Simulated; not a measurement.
# Ga_i (8-fold void) in ZnGa2S4 (P-42m), charge +2, part 2 of 2

How does the lattice of ZnGa2S4 (P-42m) respond to Ga_i (8-fold void) at charge +2, and which states lie at the filling edge? The model is a cell of 56 host atoms with 1 Ga put in.

Plane-wave PAW DFT, PBEsol; relaxation and single points of a defect supercell at fixed charge in a uniform background.

So far: Set-up; Geometry, PBEsol.

**3. Levels and charges at this geometry**

Level of this step: plane-wave PAW DFT, PBEsol; single point of a charged defect supercell on the structure relaxed with PBEsol.

This run also reports how far each state near the gap is spread, and the spin density at the nuclei.

Contents of qp2_M1.point/input.yaml:

```yaml
crystal:
  checkpoint: "../qp2_M1.relax.run"
  host: checkpoint
total_charge: 2
basis:
  ecutwfc: 420
  xc_grid: 2
hamiltonian:
  xc: pbesol
kpoints:
  mp_grid: { grid: [1, 1, 1], shift: [0.25, 0.25, 0.25] }
magnetization:
  spin_polarized: true
  initial_magnetization: 1
  spin_locking: { lock_magnetization: hard }
scf:
  occupations: { method: fixed }
  max_iter: 60
output:
  forces: true
  eigenvalues: true
  charged_corrections:
    epsilon: [6.37, 6.37, 6.3]
    static_epsilon: [9.81, 9.81, 9.2]
    defect_position: [0.0, 1.0, 0.25]
  eigenstates: { localisation: true }
  populations: true
  efg: {}
checkpoint:
  read: "../qp2_M1.relax.run"
  write: "../qp2_M1.point.run"
  compress: false
  write_wavefunctions: false
  write_every: 100000
```

Launch:

```
dft run input.yaml --threads 4 --pin off --max-ram 6594MiB --backend cpu --events-out ev --progress --plain --runs-dir out
```

Numbers of over 12 decimals in the logs are rounded to 6 here.

Log:

```text
[...]
crystal.checkpoint: the structure is that of <dir>, a `relax` run, at its step 8: its result, under pbesol at a charge of 2 e; 57 atoms read, 0 with a starting moment; crystal.structure_sha256 for this input is
[...]
Crystal: 57 atoms, lattice volume = 1133.260 Å³
Basis set: ecut = 420 eV, 22207 PW (Γ), exchange–correlation on 144×144×144 points (8 copies of the dense FFT grid, shifted against one another)
Bands: 311, of which v1, the nominal top of the filled ones, is band 254 counted from 1 (253 counted from 0)
Symmetry: 1 space group operations
[...]
k-points: 1
[...]
Starting moments: Σ|m| = 1 μB on 57 of 57 sites; this step starts from the density that it was given
[...]
SCF iter   1: F=—  HF=-118251.634469 eV  |F-HF|=—  |Δ(HF+E_count)|=         —  Δρ=1.51e-6 (↑1.50e-6 ↓1.51e-6)  dr2=8.98e-8  dr2_m=3.75e-10  M=1.000 μB ∫|m|=1.142 μB  β_m=0.30  ethr=5.60e-11  ⟨swp⟩=3.5  Hψ=1529  notcnv=0
[...]
SCF iter   2: F=-118251.634469 eV  HF=-118251.634469 eV  |F-HF|=8.41e-9  |Δ(HF+E_count)|=   1.06e-8  Δρ=9.10e-7 (↑8.98e-7 ↓9.10e-7)  dr2=4.29e-8  dr2_m=2.27e-10  M=1.000 μB ∫|m|=1.142 μB  ethr=1.77e-11  ⟨swp⟩=3.0  Hψ=1642  notcnv=0
SCF 1 converged in 2 iterations: F = -118251.634469 eV  dr2 = 4.29e-8
[...]
SCF converged after 2 iterations
Magnetization: 1.0000 μB (254.0000 up, 253.0000 down)
Absolute magnetization: 1.0893 μB (∫|ρ↑−ρ↓|, with the PAW one-centre terms)
[...]
Per-site moments (μB) at R_I (Å): [(0.00881601, 0.924073), (0.020335, 0.921397), (0.020628, 0.921187), [... 54 left out ...]
Free energy (F): -118251.634469 eV
[...]
Internal energy: -118251.634469 eV  (E = F + TS)
E sigma→0 (E₀):  -118251.634469 eV
Fermi energy:    8.097155 (↑ 8.097155, ↓ 5.880401) eV
[...]
--- Forces (eV/Å), atoms counted from 1 ---
  atom   1  Zn    -0.00698516    -0.01046255    -0.01135053
  atom   2  Ga     0.00085246    -0.00547500     0.00391981
  atom   3  Ga    -0.00627204     0.00051282    -0.00419449
  [... 1 atom left out ...]
  atom   5  S      0.00695106     0.00529603     0.00365439
  [... 10 atoms left out ...]
  atom  16  Ga     0.00182977     0.00424710    -0.00057344
  [... 3 atoms left out ...]
  atom  20  S      0.00056829    -0.00088637     0.00671894
  [... 10 atoms left out ...]
  atom  31  Ga     0.00031964    -0.00324039    -0.00696724
  [... 3 atoms left out ...]
  atom  35  S      0.00295392     0.00392548     0.00692528
  [... 10 atoms left out ...]
  atom  46  S     -0.00126906    -0.00262869     0.00125999
  [... 10 atoms left out ...]
  atom  57  Ga     0.00010565     0.00312741    -0.00963948
  max |Σ_I F_I| component: 1.58e-5 eV/Å
--- PAW observables at the nuclei: V_zz in 10²¹ V/m², potentials from the cell's mean, atoms counted from 1 ---
  atom   1  Zn V_zz =    -7.742969   η = 0.8138   by run symmetry: allowed
            electrostatic potential = -3941.294668 V   contact ρ = 166271.284014 e/Å³   contact ρ_s (e/Å³): all electrons +1.268536, valence +1.251313
  atom   2  Ga V_zz =   -10.341294   η = 0.5965   by run symmetry: allowed
[...]
atom   3  Ga V_zz =   -10.364957   η = 0.5971   by run symmetry: allowed
[...]
atom   5  S  V_zz =    -1.966678   η = 0.9659   by run symmetry: allowed
[...]
atom  16  Ga V_zz =   -10.946925   η = 0.6709   by run symmetry: allowed
[...]
atom  20  S  V_zz =    -3.754319   η = 0.6955   by run symmetry: allowed
[...]
atom  31  Ga V_zz =   -10.881766   η = 0.6638   by run symmetry: allowed
[...]
atom  35  S  V_zz =    -3.732627   η = 0.7095   by run symmetry: allowed
[...]
atom  46  S  V_zz =    -4.252459   η = 0.1585   by run symmetry: allowed
[...]
atom  57  Ga V_zz =    +0.635300   η = 0.1908   by run symmetry: allowed
[...]
F Makov-Payne    = n/a  (the rows are of the electrons' constant alone; dft place-levels tells what screens the charge)
[...]
--- Band table (eV) ---
[...]
--- Löwdin populations: 57 sites ---
  site symbol       q [e]    m [muB]
     0     Zn     10.7107     0.0145
     1     Ga     12.7138     0.0463
     2     Ga     12.7140     0.0469
  [... 1 atom left out ...]
     4      S      6.1841     0.0074
  [... 10 atoms left out ...]
    15     Ga     12.7474     0.1263
  [... 3 atoms left out ...]
    19      S      6.1832     0.0109
  [... 10 atoms left out ...]
    30     Ga     12.7460     0.1228
  [... 3 atoms left out ...]
    34      S      6.1829     0.0108
  [... 10 atoms left out ...]
    45      S      6.1788     0.0288
  [... 10 atoms left out ...]
    56     Ga     12.8156     0.0872
  spilling = 0.006496 (of n_electrons = 507.000000)
```

It took 29 s on 4 threads of Intel Xeon Platinum 8488C (Sapphire Rapids), shared host; peak memory 3.4 GiB; 1.8 min of CPU time.

From eigenstates.tsv, first k-point; energies on the run's zero. The participation number counts the atoms that a state is spread over, of 57; bands count from 0.

| spin | band | energy (eV) | occupation | participation | largest share on | share |
| --- | --- | --- | --- | --- | --- | --- |
| down | 247 | 5.538 | 1.00 | 21.7 | S7 | 0.10 |
| down | 248 | 5.546 | 1.00 | 10.1 | S54 | 0.27 |
| down | 249 | 5.591 | 1.00 | 21.2 | S26 | 0.09 |
| down | 250 | 5.711 | 1.00 | 36.5 | S47 | 0.05 |
| down | 251 | 5.808 | 1.00 | 9.3 | S41 | 0.19 |
| down | 252 | 5.880 | 1.00 | 11.8 | S55 | 0.14 |
| down | 253 | 8.209 | 0.00 | 26.9 | Ga16 | 0.08 |
| down | 254 | 8.523 | 0.00 | 32.5 | Ga2 | 0.07 |
| down | 255 | 8.759 | 0.00 | 38.1 | Ga31 | 0.06 |
| down | 256 | 8.934 | 0.00 | 39.9 | Ga57 | 0.06 |
| down | 257 | 8.935 | 0.00 | 38.8 | Ga3 | 0.06 |
| up | 248 | 5.539 | 1.00 | 9.9 | S54 | 0.28 |
| up | 249 | 5.583 | 1.00 | 20.9 | S26 | 0.09 |
| up | 250 | 5.703 | 1.00 | 36.1 | S47 | 0.05 |
| up | 251 | 5.802 | 1.00 | 9.2 | S41 | 0.20 |
| up | 252 | 5.875 | 1.00 | 11.3 | S55 | 0.14 |
| up | 253 | 8.097 | 1.00 | 23.9 | Ga16 | 0.10 |
| up | 254 | 8.459 | 0.00 | 27.8 | Ga2 | 0.09 |
| up | 255 | 8.707 | 0.00 | 33.8 | Ga31 | 0.07 |
| up | 256 | 8.903 | 0.00 | 35.7 | Ga2 | 0.06 |
| up | 257 | 8.910 | 0.00 | 38.1 | Ga57 | 0.07 |
| up | 258 | 9.083 | 0.00 | 42.9 | Ga3 | 0.06 |

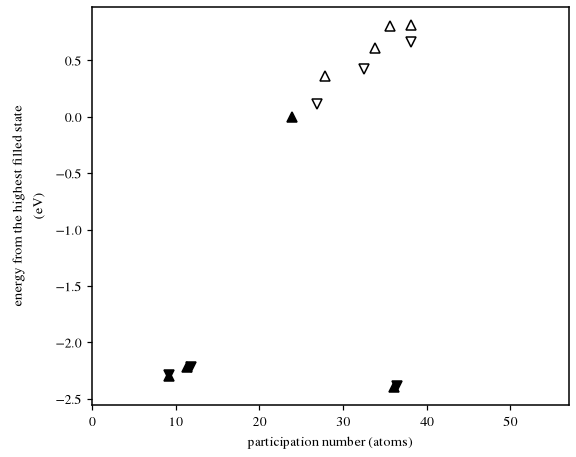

States next to the filling edge at the first k-point: energy against spread. Filled marks are occupied, open marks empty; triangles up and down are the spins.

Under PBEsol at one point at (¼, ¼, ¼), the highest filled state is spin up, spread over 24 of 57 atoms, and the lowest empty one, 0.11 eV above it, is spin down, spread over 27 of 57 atoms.

Valence electrons by atom (Löwdin), nearest atoms first, with the excess over far atoms of the same element, which can also hold differences between inequivalent host sites (the log counts sites from 0):

| atom | distance from the centre (Å) | electrons | excess |
| --- | --- | --- | --- |
| Ga57 | 0.04 | 12.816 | 0.066 |
| S5 | 2.26 | 6.184 | -0.140 |
| S35 | 2.28 | 6.183 | -0.141 |
| S20 | 2.28 | 6.183 | -0.141 |
| S46 | 2.30 | 6.179 | -0.145 |
| Ga2 | 2.90 | 12.714 | -0.036 |
| Ga3 | 2.90 | 12.714 | -0.036 |
| Ga31 | 2.92 | 12.746 | -0.004 |

The largest moments in the atoms' spheres: Ga16 0.05, Ga31 0.05, Ga57 0.04, S19 0.03, S33 0.03, S49 0.02 μB.

Contact couplings A = (2/3) μ0 ge μB gN μN ρs / (2S h), for each element's most abundant magnetic isotope:

| atom | isotope | distance from the centre (Å) | contact spin density (e/Å³) | A (MHz) |
| --- | --- | --- | --- | --- |
| Ga16 | 69Ga | 2.93 | 9.50 | 1514.8 |
| Ga31 | 69Ga | 2.92 | 9.18 | 1464.3 |
| Ga57 | 69Ga | 0.04 | 8.74 | 1392.7 |
| Ga3 | 69Ga | 2.90 | 3.49 | 555.9 |
| Ga2 | 69Ga | 2.90 | 3.43 | 547.2 |
| Ga30 | 69Ga | 5.79 | 0.848 | 135.2 |
| Ga17 | 69Ga | 5.79 | 0.822 | 131.1 |
| Ga9 | 69Ga | 5.92 | 0.726 | 115.8 |
| Ga10 | 69Ga | 5.93 | 0.713 | 113.7 |
| Ga51 | 69Ga | 7.85 | 0.582 | 92.8 |

From the caveats of place-levels on the PBEsol run of this state at one point at (¼, ¼, ¼), each cut to its opening words:

- charge +2 (1 μB): how wide its charge is, is not read beside other atoms or cores, and a band state would take no correction
- charge +2 (1 μB): flagged: stability check not made

**4. What came out**

* charge: +2
* total moment: 1.00 μB, locked in the input
* energy gained in the first finished relaxation of this state as set up: 2.54 eV, from the start as set up
* largest displacement from the places given at the start: 0.35 Å
* neighbours of Ga57: S 2.27, S 2.28, S 2.28, S 2.29, Ga 2.90, Ga 2.90, Ga 2.92, Ga 2.92, Zn 2.93, Zn 2.95 Å
* highest filled state at the first k-point: spin up, spread over 24 of 57 atoms
* lowest empty state at the first k-point: 0.11 eV above it, spin down, spread over 27 of 57 atoms

**Reading.** At charge +2 the cell relaxes by 2.54 eV from its start (a figure that depends in part on that start) in its first finished relaxation; after the last one (PBEsol) atoms stand up to 0.35 Å from the places given at the start; at the first k-point the highest filled state is spread over 24 of 57 atoms and the lowest empty one lies 0.11 eV above it. place-levels (PBEsol) holds charge +2 at 1 μB, and puts (+3/+2) at 1.27 eV (no change of the lowest state) and (+2/+1) at 0.44 eV (no change of the lowest state) above the valence top, with a gap of 2.02 eV. The energy fell by 2.539 eV from the randomly displaced start; against the sites as typed, Ga16 ends farthest off, by 0.35 Å. Under PBEsol the spin or a carrier reads as spread out; as far as it is, those hyperfine couplings shrink as the cell grows and aren't those of a centre alone. Limits: one k-point off the zone centre stands for the whole zone; PBEsol makes the gap too small and tends to spread out bound carriers.

[Logs are printed without paths, hosts, clocks, repeated set-up lines and the standing remarks that a program may print on its own settings, such as how far it seeks lower states.]

[Hosts, paths, dates, database ids (printed as entryN), source tags and the programs' standing remarks are cut or masked in the printed files.]

[A defect's name tells the site on which it was built; relaxed atoms can leave that site.]

[For some hosts the program warned that the k-mesh of the response run may be too coarse for force constants and the static dielectric constant; such warnings are not shown here.]
